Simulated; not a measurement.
LiPt: single-point calculation

- system: LiPt (P-6m2, 2 atoms in the cell)
- method: DFT r2SCAN, spin-orbit coupling, plane waves, PAW

The structure derives from an entry of the Crystallography Open Database. It belongs to a series of runs on one base structure; here: volume × 0.96, atoms carried along.

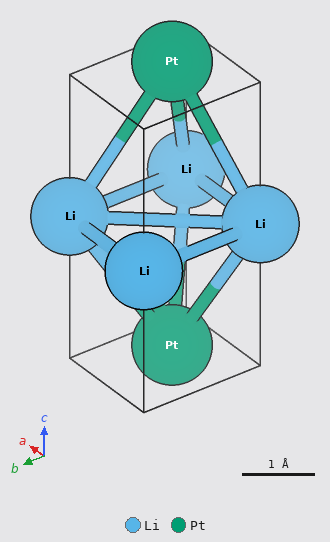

Figure 1. The input geometry (ball-and-stick view of the cell of the calculation, seen at an oblique angle). An atom can appear more than once, as a periodic image. Near neighbours in the periodic cell (some may lie outside the picture): Li has 6 Li at 2.69 Å and 6 Pt at 2.60 Å; Pt has 6 Li at 2.60 Å and 6 Pt at 2.69 Å.

## The input
```yaml
crystal:
  lattice:
    - [2.6911327499, 0.0, 0.0]
    - [-1.3455663749, 2.3305893264, 0.0]
    - [0.0, 0.0, 4.1688864111]
  atoms:
    - { symbol: Li, position: [0.0, 0.0, 0.5] }
    - { symbol: Pt, position: [0.6666666667, 0.3333333333, 0.0] }
basis:
  ecutwfc: 500
  ecutrho_ratio: 4
kpoints:
  mp_grid: { grid: [8, 8, 4] }
hamiltonian:
  xc: r2scan
scf:
  occupations: { method: gaussian, width: 0.05 }
output:
  forces: true
  stress: true
  eigenvalues: true
  populations: true
  topological_invariants: true
magnetization:
  noncollinear: true
  spin_orbit: true
```

Run on 4 threads of Arm Neoverse V2, 24 GiB of memory available, shared host.

Command:
```bash
dft run input.yaml --threads 4 --pin off --max-ram 9216MiB --backend cpu --events-out ev --progress --plain --runs-dir out
```

## Output
```
band count auto-derived: 32 (N_el = 21.0; filled up to band 21; 30 without output.topological_invariants, output.pair_interaction, output.eigenstates.de_dk, output.active_space.bands or, under a hybrid functional, output.transmission)
Engine: dft, aarch64-unknown-linux-gnu
Pseudopotentials: kind: paw_fr
Pseudopotential: Li, paw_fr, valence charge 3, recommended cutoff 500 eV (meta_gga), Li.paw#standard-fr
Pseudopotential: Pt, paw_fr, valence charge 18, recommended cutoff 500 eV (meta_gga), Pt.paw#standard-fr
Functional definition: r2SCAN
  parameter k0 = 0.174
  parameter k1 = 0.065
  parameter a1 = 4.9479
  exchange = r2scan_x(k0 = k0, k1 = k1, a1 = a1)
  correlation = r2scan_c
non-collinear run that drives no moment, with spin-orbit: no starting moment large enough to seed its density (crystal.atoms[].spin), no starting occupations that ask for one, no magnetisation constraint and no magnetic field, so the semilocal B_xc is pinned to zero
Crystal: 2 atoms, lattice volume = 26.147 Å³
Basis set: ecut = 500 eV, 651 PW (Γ), exchange–correlation on 80×80×128 points (64 copies of the dense FFT grid, shifted against one another)
Bands: 32, of which v1, the nominal top of the filled ones, is band 21 counted from 1 (20 counted from 0)
Symmetry: 12 space group operations + 12 with time reversal
Magnetic group: BNS 187.210 (UNI 1440), of the structure as read, at distance tolerance 3.0e-5 Å
k-points: 30 of 256 (time reversal used)
Projection manifold: j_resolved (fully-relativistic pseudo-atomic orbitals)
Non-local potential: Li, projectors of the file, l = 0: 3, l = 1: 4, l = 2: 2
Non-local potential: Pt, projectors of the file, l = 0: 3, l = 1: 4, l = 2: 4, l = 3: 2
PAW form: soft (Blöchl's): semilocal exchange-correlation on the pseudo side does not see the compensation charge
PAW frozen core: Pt, regenerated for the run's functional (the file was generated under x = pbe(κ = 0.804, μ = 0.2195149727645171), c = pbe(β = 0.06672455060314922))
PAW one-centre angular grid: Li, 302 points (default); XC on 329 of its mesh's 2665 points in the sphere
PAW one-centre angular grid: Pt, 590 points (default); XC on 160 Gauss nodes
Initial density: superposition of atomic densities (chi_scale 0.1, normalization cell, long waves kept (reshape's long-wave potential 0.00 eV rms))
Initial wavefunctions: pseudopotential atomic-orbital guess
Functional: x = r2scan, c = r2scan; τ floored in thin density (d = 2e-4 eV/Å³)
SCF iter   1: F=—  HF=-12719.437120 eV  |F-HF|=—  |Δ(HF+E_count)|=         —  Δρ=1.24e-1  dr2=6.88e0  dr2_τ=5.52e-2  dr2_m=0.00e0 (ungated)  ethr=3.10e-3  |M|=0.00e0 ∫|m|=0.00e0 μB  |m|>n=0.0e0 m-floor=0.0e0 τ_xc=0.0e0  β_m=0.30  ⟨swp⟩=6.3  Hψ=4538  notcnv=0  defer=25
preconditioner: auto → none  [insulator: Δε(μ)=0.167 eV  Ē_g=12.253 eV  σ=0.050 eV  W_gap=0.98  n_scr=2 (ndim 8)  ℏωp=24.1 eV  f_vac=0.000  D(μ)=0.07/eV (n_scr^D=0)  ε∞_Penn≈4.9]
SCF iter   2: F=—  HF=-12718.269978 eV  |F-HF|=—  |Δ(HF+E_count)|=    1.17e0  Δρ=4.34e-2  dr2=6.32e-1  dr2_τ=1.00e-1  dr2_m=0.00e0 (ungated)  ethr=3.10e-3  |M|=0.00e0 ∫|m|=0.00e0 μB  |m|>n=0.0e0 m-floor=0.0e0 τ_xc=0.0e0  β_m=0.27  ⟨swp⟩=2.9  Hψ=1999  notcnv=0  defer=150
SCF iter   3: F=—  HF=-12718.172621 eV  |F-HF|=—  |Δ(HF+E_count)|=   9.74e-2  Δρ=2.24e-2  dr2=6.89e-2  dr2_τ=1.77e-3  dr2_m=0.00e0 (ungated)  ethr=3.01e-3  |M|=0.00e0 ∫|m|=0.00e0 μB  |m|>n=0.0e0 m-floor=0.0e0 τ_xc=0.0e0  β_m=0.57  ⟨swp⟩=2.2  Hψ=1327  notcnv=0  defer=158
SCF iter   4: F=—  HF=-12718.209826 eV  |F-HF|=—  |Δ(HF+E_count)|=   3.72e-2  Δρ=1.45e-2  dr2=7.16e-2  dr2_τ=1.04e-3  dr2_m=0.00e0 (ungated)  ethr=3.28e-4  |M|=0.00e0 ∫|m|=0.00e0 μB  |m|>n=0.0e0 m-floor=0.0e0 τ_xc=0.0e0  β_m=0.50  ⟨swp⟩=2.2  Hψ=1367  notcnv=0  defer=156
SCF iter   5: F=—  HF=-12718.201283 eV  |F-HF|=—  |Δ(HF+E_count)|=   8.54e-3  Δρ=3.26e-3  dr2=4.46e-3  dr2_τ=2.80e-5  dr2_m=0.00e0 (ungated)  ethr=3.28e-4  |M|=0.00e0 ∫|m|=0.00e0 μB  |m|>n=0.0e0 m-floor=0.0e0 τ_xc=0.0e0  β_m=0.61  ⟨swp⟩=2.1  Hψ=1186  notcnv=0  defer=156
SCF iter   6: F=—  HF=-12718.200675 eV  |F-HF|=—  |Δ(HF+E_count)|=   6.08e-4  Δρ=6.39e-4  dr2=1.12e-4  dr2_τ=1.18e-6  dr2_m=0.00e0 (ungated)  ethr=2.12e-5  |M|=0.00e0 ∫|m|=0.00e0 μB  |m|>n=0.0e0 m-floor=0.0e0 τ_xc=0.0e0  β_m=0.78  ⟨swp⟩=1.3  Hψ=901  notcnv=0  defer=152
SCF iter   7: F=—  HF=-12718.200698 eV  |F-HF|=—  |Δ(HF+E_count)|=   2.30e-5  Δρ=1.72e-4  dr2=6.96e-6  dr2_τ=2.53e-7  dr2_m=0.00e0 (ungated)  ethr=5.34e-7  |M|=0.00e0 ∫|m|=0.00e0 μB  |m|>n=0.0e0 m-floor=0.0e0 τ_xc=0.0e0  β_m=0.77  ⟨swp⟩=2.0  Hψ=1162  notcnv=0  defer=152
SCF iter   8: F=—  HF=-12718.200697 eV  |F-HF|=—  |Δ(HF+E_count)|=   7.03e-7  Δρ=2.39e-5  dr2=1.19e-7  dr2_τ=4.97e-9  dr2_m=0.00e0 (ungated)  ethr=3.31e-8  |M|=0.00e0 ∫|m|=0.00e0 μB  |m|>n=0.0e0 m-floor=0.0e0 τ_xc=0.0e0  β_m=0.87  ⟨swp⟩=2.3  Hψ=1402  notcnv=0  defer=152
SCF iter   9: F=-12718.200697 eV  HF=-12718.200697 eV  |F-HF|=2.43e-9  |Δ(HF+E_count)|=   5.44e-8  Δρ=6.71e-6  dr2=2.31e-8  dr2_τ=2.71e-10  dr2_m=0.00e0 (ungated)  ethr=4.76e-10  |M|=0.00e0 ∫|m|=0.00e0 μB  |m|>n=0.0e0 m-floor=0.0e0 τ_xc=0.0e0  ⟨swp⟩=9.9  Hψ=4551  notcnv=0
Converged-ψ floor refinement (derivative, response, wavefunction or occupation consumer): ⟨swp⟩=5.0  Hψ=6589  notcnv=0
SCF 1 converged in 9 iterations: F = -12718.200697 eV  dr2 = 2.31e-8
  greatest PAW one-centre occupation: 1.000 electrons in one spin orbital (limit 2), on the Pt atom at site 1 (counted from 0), in its partial waves of l = 0
NSCF: frozen V_eff on 40 k-points
SCF converged after 9 iterations
Magnetization: |M| = 0.0000 μB,  M = (+0.0000, +0.0000, +0.0000) μB
Absolute magnetization: 0.0000 μB (∫|m|)
  site 0: m = (+0.0000, +0.0000, +0.0000) μB, |m| = 0.0000 μB  (R = 1.07 Å)
  site 1: m = (+0.0000, +0.0000, +0.0000) μB, |m| = 0.0000 μB  (R = 1.07 Å)
Free energy (F): -12718.200697 eV
Harris-Foulkes:  -12718.200697 eV  (|F-HF|=2.43e-9)
Internal energy: -12718.194947 eV  (E = F + TS)
E sigma→0 (E₀):  -12718.197822 eV
Entropy (-TS):   -0.005750 eV (-2.875 meV/atom)
Fermi energy:    14.889555 eV
--- Per-component energies (eV) ---
  E_band       = -354.398603
  E_kinetic    = 663.626434
  E_local      = -2357.789271  (includes V_loc(G=0)·N_el)
  E_nonlocal   = 156.220155
  E_hartree    = 912.849959
  E_xc         = -262.580333
  E_vxc        = -356.113085  (∫ρ·V_xc dr)
  E_paw        = -9468.693726  (= ΣΔE_a)
  E_vpaw       = -309.193167  (= ΣTr[D̂ρ^β])
  E_aug_tail   = 0.000028  (compensation charges beyond the density's cutoff)
  E_vtau       = 23.146491  (kinetic-family band-sum trace: ∫τ·v_τ [+ j·A + Jᵃ·Aᵃ] dr)
  E_ewald      = -2361.579717
  E_core_change = -0.248476  (= ΣΔE_core)
  E_smearing   = -0.005750  (= −TS)
  E_closure    = -0.000000  (closes the sum)
  Σ components = -12718.200697   (vs F -12718.200697, Δ=0.00e0)
--- Forces (eV/Å), atoms counted from 1 ---
  atom   1  Li    -0.00000000    -0.00000000     0.00000000
  atom   2  Pt     0.00000000     0.00000000    -0.00000000
  max |Σ_I F_I| component: 2.06e-17 eV/Å
--- Stress (GPa, compression-positive) ---
        9.838464       0.000000       0.000000
        0.000000       9.838464      -0.000000
        0.000000      -0.000000       2.574918
  P = ⅓ Tr σ = 7.4173 GPa (74.173 kbar)
--- Band table (eV; the first three rows and the last of 30) ---
  k-point 0: bands = ["-85.4123", "-85.4123", "-49.9156", "-49.9156", "-35.1033", "-35.1033", "-34.9646", "-34.9646", "-32.5459", "-32.5459", "5.8737", "5.8737", "9.5232", "9.5232", "10.6167", "10.6167", "11.8201", "11.8201", "13.5671", "13.5671", "14.2538", "14.2538", "14.9231", "14.9231", "22.9225", "22.9225", "31.5224", "31.5224", "32.9770", "32.9770", "33.1614", "33.1614"]
  k-point 1: bands = ["-85.4123", "-85.4123", "-49.9157", "-49.9157", "-35.1080", "-35.1080", "-34.9645", "-34.9645", "-32.5403", "-32.5403", "5.9834", "5.9834", "9.9025", "9.9025", "10.6215", "10.6228", "11.8279", "11.8279", "13.3421", "13.3421", "13.7995", "13.7995", "14.2198", "14.2226", "24.8481", "24.8481", "31.3218", "31.3218", "33.0032", "33.0032", "33.0435", "33.0708"]
  k-point 2: bands = ["-85.4123", "-85.4123", "-49.9158", "-49.9158", "-35.1128", "-35.1128", "-34.9645", "-34.9645", "-32.5346", "-32.5346", "6.0910", "6.0910", "10.6276", "10.6276", "10.7473", "10.7473", "11.8357", "11.8357", "11.9391", "11.9391", "13.5853", "13.5853", "14.1890", "14.1890", "27.4828", "27.4828", "30.6177", "30.6177", "32.0760", "32.0760", "32.8181", "32.8181"]
  k-point 29: bands = ["-85.3682", "-85.3682", "-50.0370", "-50.0365", "-35.4511", "-35.4486", "-35.1792", "-35.1785", "-32.4908", "-32.4908", "9.7017", "9.7529", "9.9144", "10.0648", "11.0959", "11.1979", "11.8297", "11.8577", "12.7837", "12.8345", "17.3814", "17.3902", "20.4672", "20.6510", "20.7271", "20.9233", "21.7252", "21.8499", "24.5677", "24.8041", "28.4024", "28.6459"]
--- Löwdin populations: 2 sites ---
  site symbol       q [e]
     0     Li      2.5409
     1     Pt     18.2471
  spilling = 0.010096 (of n_electrons = 21.000000)
--- Topological invariants of the lowest 21 bands, as many as the electrons (of this functional, at the state reached) ---
  no Z2 indices: the filled and the empty bands touch
  bands 21 and 22 are not found separated in these cells of the mesh, within one of each symmetry-equivalent set of those that the search began with, neighbours on one line: 35
    smallest gap kept 0 eV, known to 6.8e-4 eV, at k = (0.3750, 0.6250, 0.5000) in reciprocal vectors, cells: 35
  smallest direct gap kept (no minimum is searched for): 0 eV, known to 6.8e-4 eV, at k = (-0.0000, 0.3750, -0.5000) in reciprocal vectors
  plane       ν
  k1 = 0      –   in a cell that reaches it, or an image of one, bands 21 and 22 touch: smallest gap kept 0 eV, known to 6.8e-4 eV, at k = (0.0000, 0.3750, 0.5000) in reciprocal vectors
  k1 = 1/2    –   in a cell that reaches it, or an image of one, bands 21 and 22 touch: smallest gap kept 0 eV, known to 6.8e-4 eV, at k = (0.0000, 0.6250, 0.5000) in reciprocal vectors
  k2 = 0      –   in a cell that reaches it, or an image of one, bands 21 and 22 touch: smallest gap kept 0 eV, known to 6.8e-4 eV, at k = (0.0000, 0.3750, 0.5000) in reciprocal vectors
  k2 = 1/2    –   in a cell that reaches it, or an image of one, bands 21 and 22 touch: smallest gap kept 0 eV, known to 6.8e-4 eV, at k = (0.0000, 0.6250, 0.5000) in reciprocal vectors
  k3 = 0      –   in a cell that reaches it, or an image of one, bands 21 and 22 touch: smallest gap kept 0 eV, known to 6.8e-4 eV, at k = (0.0000, 0.0000, 0.0000) in reciprocal vectors
  k3 = 1/2    –   in a cell that reaches it, or an image of one, bands 21 and 22 touch: smallest gap kept 0 eV, known to 6.8e-4 eV, at k = (0.0000, 0.3750, 0.5000) in reciprocal vectors
```

## File populations.tsv
```
# site	symbol	l	j	q
# orbitals = lowdin
# n_electrons = 21.000000
# spilling = 0.010096
0	Li	0_1S	0.5	1.955833
0	Li	0_2S	0.5	0.585040
1	Pt	0_5S	0.5	1.973562
1	Pt	0_6S	0.5	1.118732
1	Pt	1_5P	0.5	1.998901
1	Pt	1_5P	1.5	3.995691
1	Pt	2_5D	1.5	3.770123
1	Pt	2_5D	2.5	5.390097
```

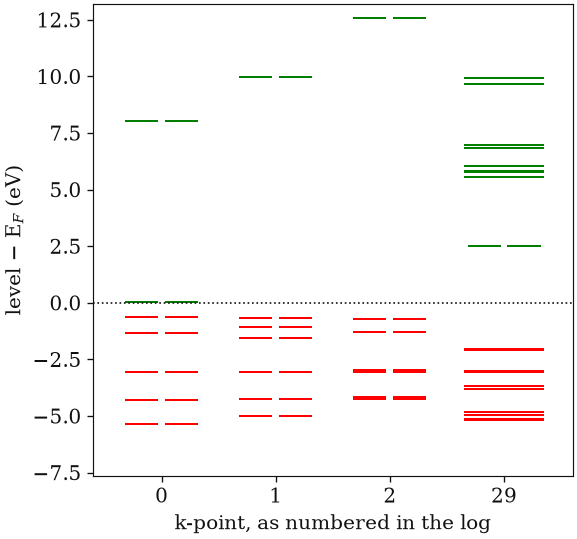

Figure 2. Kohn–Sham levels near the Fermi level (dotted) at the few k-points that the log prints; levels within 0.02 eV of each other stand side by side. The system is metallic on the full mesh.

## Results in brief

- outcome: converged
- space group (tolerance 0.01 Å): P-6m2 (187)
- electrons treated: 21
- free energy: −12718.2007 eV
- Fermi energy: 14.890 eV
- gap on the k-point mesh: none (metallic)
- net moment of the cell: 0.00 μB
- integrated absolute moment: 0.00 μB
- pressure: 7.42 GPa
- largest force (length of the vector): under 0.001 eV/Å
- wall time: 4.8 min (CPU time 19 min)
- peak memory: 0.9 GiB
